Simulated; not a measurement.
## Single-point calculation, with input and output: Pt

The run: single-point calculation of Pt (P-1, 2 atoms in the cell). Method and program: DFT r2SCAN, scalar-relativistic, plane waves, PAW, no spin polarisation.

The structure derives from a Materials Project entry. It belongs to a series of runs on one base structure; here: all atoms moved at random, sigma 0.25 A a component. Figures and captions count atoms from 1; the log counts them from 0 in places.

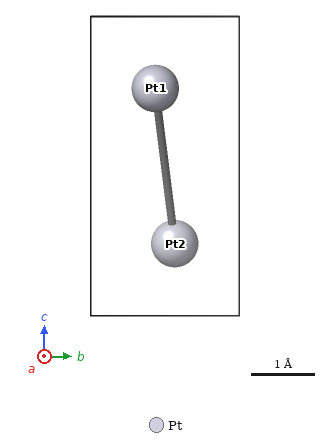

The structure (ball-and-stick view of the cell of the calculation, along the a axis; atoms are numbered from 1 in the order of the input). An atom can appear more than once, as a periodic image.

Input
```yaml
crystal:
  lattice:
    - [2.732969315, 0.0, 0.0]
    - [-1.3664846575, 2.3668208545, 0.0]
    - [0.0, 0.0, 4.765353265]
  atoms:
    - { symbol: Pt, position: [0.7239064425, 0.4343925074, 0.7594354391] }
    - { symbol: Pt, position: [0.2760935575, 0.5656074926, 0.2405645609] }
basis:
  ecutwfc: 500
kpoints:
  mp_grid: { grid: [12, 12, 8] }
hamiltonian:
  xc: r2scan
scf:
  occupations: { method: gaussian, width: 0.15 }
output:
  forces: true
  stress: true
  eigenvalues: true
  write_density: true
  write_potential: true
  elf: true
  volumetric_format: npy
```

Launch command:
```bash
dft run input.yaml --threads 1 --pin off --max-ram 2560MiB --backend cpu --events-out ev --progress --plain --runs-dir out
```

What the program printed
```
Engine: dft, x86_64-unknown-linux-gnu
Pseudopotentials: kind: paw
Pseudopotential: Pt, paw, valence charge 18, recommended cutoff 500 eV (meta_gga), Pt.paw
Functional definition: r2SCAN
  parameter k0 = 0.174
  parameter k1 = 0.065
  parameter a1 = 4.9479
  exchange = r2scan_x(k0 = k0, k1 = k1, a1 = a1)
  correlation = r2scan_c
Crystal: 2 atoms, lattice volume = 30.824 Å³
Basis set: ecut = 500 eV, 749 PW (Γ), exchange–correlation on 80×80×144 points (64 copies of the dense FFT grid, shifted against one another)
Bands: 22, of which v1, the nominal top of the filled ones, is band 18 counted from 1 (17 counted from 0)
Symmetry: 2 space group operations
Space group: P-1 (ITA 2), of the structure as read, at distance tolerance 3.1e-5 Å
k-points: 580 of 1152
Non-local potential: Pt, projectors of the file, l = 0: 3, l = 1: 2, l = 2: 2, l = 3: 1
PAW form: soft (Blöchl's): semilocal exchange-correlation on the pseudo side does not see the compensation charge
PAW frozen core: Pt, regenerated for the run's functional (the file was generated under x = pbe(κ = 0.804, μ = 0.2195149727645171), c = pbe(β = 0.06672455060314922))
PAW one-centre angular grid: Pt, 590 points (default); XC on 160 Gauss nodes
Initial density: superposition of atomic densities (neutral atoms: chi_scale 0, normalization atom), corrected by the library's trained network
Initial wavefunctions: pseudopotential atomic-orbital guess
Functional: x = r2scan, c = r2scan; τ floored in thin density (d = 2e-4 eV/Å³)
SCF iter   1: F=—  HF=-25073.494240 eV  |F-HF|=—  |Δ(HF+E_count)|=         —  Δρ=1.40e-2  dr2=4.63e-2  dr2_τ=3.03e-2  ethr=1.77e-3  ⟨swp⟩=5.0  Hψ=51434  notcnv=0
preconditioner: auto → Kerker (q_TF=auto, 2.800 Å⁻¹)  [metal: Δε(μ)=0.006 eV  Ē_g=9.785 eV  σ=0.150 eV  W_gap=0.02  n_scr=10 (ndim 8)  ℏωp=29.9 eV  f_vac=0.000  D(μ)=2.52/eV (n_scr^D=34)]
SCF iter   2: F=—  HF=-25073.507443 eV  |F-HF|=—  |Δ(HF+E_count)|=   1.32e-2  Δρ=6.69e-3  dr2=8.99e-3  dr2_τ=1.31e-3  ethr=1.29e-4  ⟨swp⟩=2.4  Hψ=22574  notcnv=0
SCF iter   3: F=—  HF=-25073.508370 eV  |F-HF|=—  |Δ(HF+E_count)|=   9.28e-4  Δρ=1.80e-3  dr2=6.14e-4  dr2_τ=3.12e-5  ethr=2.50e-5  ⟨swp⟩=2.0  Hψ=17757  notcnv=0
SCF iter   4: F=—  HF=-25073.508691 eV  |F-HF|=—  |Δ(HF+E_count)|=   3.21e-4  Δρ=4.02e-4  dr2=3.01e-5  dr2_τ=2.97e-6  ethr=1.70e-6  ⟨swp⟩=2.0  Hψ=18397  notcnv=0
SCF iter   5: F=—  HF=-25073.508730 eV  |F-HF|=—  |Δ(HF+E_count)|=   3.92e-5  Δρ=1.16e-4  dr2=3.60e-6  dr2_τ=1.97e-7  ethr=8.36e-8  ⟨swp⟩=2.0  Hψ=18949  notcnv=0
SCF iter   6: F=—  HF=-25073.508734 eV  |F-HF|=—  |Δ(HF+E_count)|=   3.97e-6  Δρ=2.42e-5  dr2=1.19e-7  dr2_τ=2.30e-8  ethr=9.99e-9  ⟨swp⟩=2.0  Hψ=18619  notcnv=0
SCF iter   7: F=-25073.508734 eV  HF=-25073.508734 eV  |F-HF|=6.88e-9  |Δ(HF+E_count)|=   1.03e-7  Δρ=7.24e-6  dr2=1.22e-8  dr2_τ=5.62e-10  ethr=2.78e-10  ⟨swp⟩=8.2  Hψ=80856  notcnv=0
SCF 1 converged in 7 iterations: F = -25073.508734 eV  dr2 = 1.22e-8
  greatest PAW one-centre occupation: 1.000 electrons in one spin orbital (limit 2), on the Pt atom at site 1 (counted from 0), in its partial waves of l = 0
```

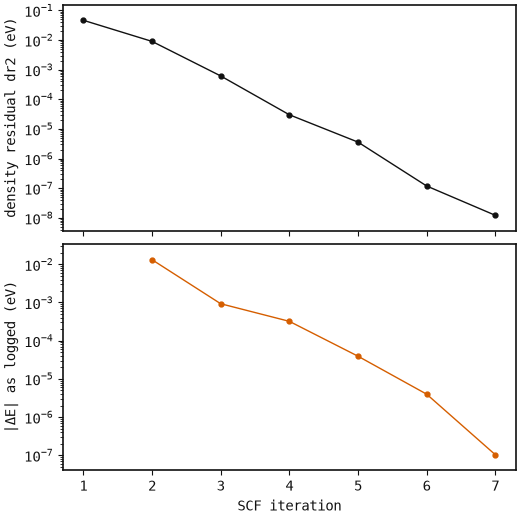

Convergence of the self-consistent field: density residual dr2 and size of the energy change against the SCF iteration. The residual falls at every step.

```
SCF converged after 7 iterations
Free energy (F): -25073.508734 eV
Harris-Foulkes:  -25073.508734 eV  (|F-HF|=6.88e-9)
Internal energy: -25073.481117 eV  (E = F + TS)
E sigma→0 (E₀):  -25073.494926 eV
Entropy (-TS):   -0.027617 eV (-13.809 meV/atom)
Fermi energy:    22.459800 eV
--- Per-component energies (eV) ---
  E_band       = -315.720506
  E_kinetic    = 1276.363161
  E_local      = -3018.230514  (includes V_loc(G=0)·N_el)
  E_nonlocal   = 403.960028
  E_hartree    = 1125.093321
  E_xc         = -500.597200
  E_vxc        = -675.522834  (∫ρ·V_xc dr)
  E_paw        = -18959.853404  (= ΣΔE_a)
  E_vpaw       = -595.607438  (= ΣTr[D̂ρ^β])
  E_aug_tail   = 0.000316  (compensation charges beyond the density's cutoff)
  E_vtau       = 43.126341  (kinetic-family band-sum trace: ∫τ·v_τ [+ j·A + Jᵃ·Aᵃ] dr)
  E_ewald      = -5399.753837
  E_core_change = -0.462989  (= ΣΔE_core)
  E_smearing   = -0.027617  (= −TS)
  E_closure    = 0.000000  (closes the sum)
  Σ components = -25073.508734   (vs F -25073.508734, Δ=0.00e0)
--- Forces (eV/Å), atoms counted from 1 ---
  atom   1  Pt    -0.08900330     0.24089434    -1.06074450
  atom   2  Pt     0.08900330    -0.24089434     1.06074450
  max |Σ_I F_I| component: 0.00e0 eV/Å
--- Stress (GPa, compression-positive) ---
        0.626975       0.276215       0.526204
        0.276215       2.149639       0.742393
        0.526204       0.742396       2.765015
  P = ⅓ Tr σ = 1.8472 GPa (18.472 kbar)
--- Band table (eV; the first three rows and the last of 580) ---
  k-point 0: bands = ["-78.0457", "-78.0151", "-31.8340", "-31.5561", "-31.4588", "-31.4105", "-31.3950", "-31.3824", "12.2395", "14.8804", "17.6286", "18.5836", "19.0193", "19.2017", "19.3364", "19.6724", "21.0577", "21.5554", "21.8409", "22.9111", "27.6177", "38.1847"]
  k-point 1: bands = ["-78.0448", "-78.0161", "-31.8187", "-31.5530", "-31.4620", "-31.4105", "-31.4025", "-31.3908", "12.3804", "14.8665", "17.6437", "18.5981", "18.9795", "19.1492", "19.3066", "19.7746", "21.0831", "21.1839", "21.5921", "22.7715", "28.4828", "38.0984"]
  k-point 2: bands = ["-78.0420", "-78.0188", "-31.7758", "-31.5444", "-31.4709", "-31.4461", "-31.4079", "-31.3943", "12.7822", "14.7892", "17.6963", "18.6497", "18.8748", "19.0222", "19.2138", "19.9454", "20.0946", "21.1968", "21.5826", "22.3912", "30.3919", "37.8792"]
  k-point 579: bands = ["-78.0000", "-77.9982", "-31.9829", "-31.9750", "-31.5766", "-31.5473", "-31.4852", "-31.4846", "15.3108", "15.3242", "16.4237", "16.6217", "20.4512", "20.7187", "22.3517", "22.5562", "22.8677", "22.9556", "23.5883", "23.8966", "29.7970", "30.0205"]
```

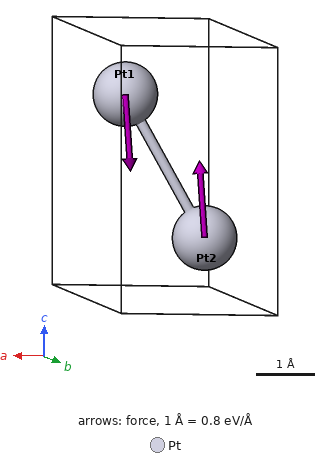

Forces on the atoms as pink arrows (ball-and-stick view of the cell of the calculation, seen at an oblique angle; atoms are numbered from 1 in the order of the input). The largest act on Pt1, Pt2 (1.09 eV/Å). The geometry is not a stationary point of this energy.

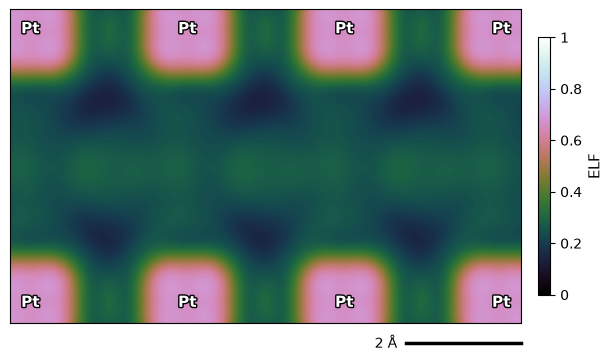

Electron localisation function on the (010) plane of the conventional cell. Pt–Pt (2.73 Å): the ELF is about 0.30 at the midpoint (no localised pair between them). The strong features right at Pt lie inside the PAW spheres (semicore, d or f shells) and say nothing about bonding. Core electrons are frozen (PAW), so the fields are smoothed inside the atomic spheres.

Summary

- outcome: converged
- space group (tolerance 0.01 Å): P-1 (2)
- electrons treated: 36
- free energy: −25073.5087 eV
- Fermi energy: 22.460 eV
- gap on the k-point mesh: none (metallic)
- pressure: 1.85 GPa
- largest force (length of the vector): 1.091 eV/Å
- hardware: 1 thread of Intel Xeon @ 2.90GHz (Ice Lake), 192 GiB of memory available, shared host
- wall time: 39 s
- peak memory: 0.67 GiB

Notes

Spin–orbit coupling is left out, which matters for Pt.
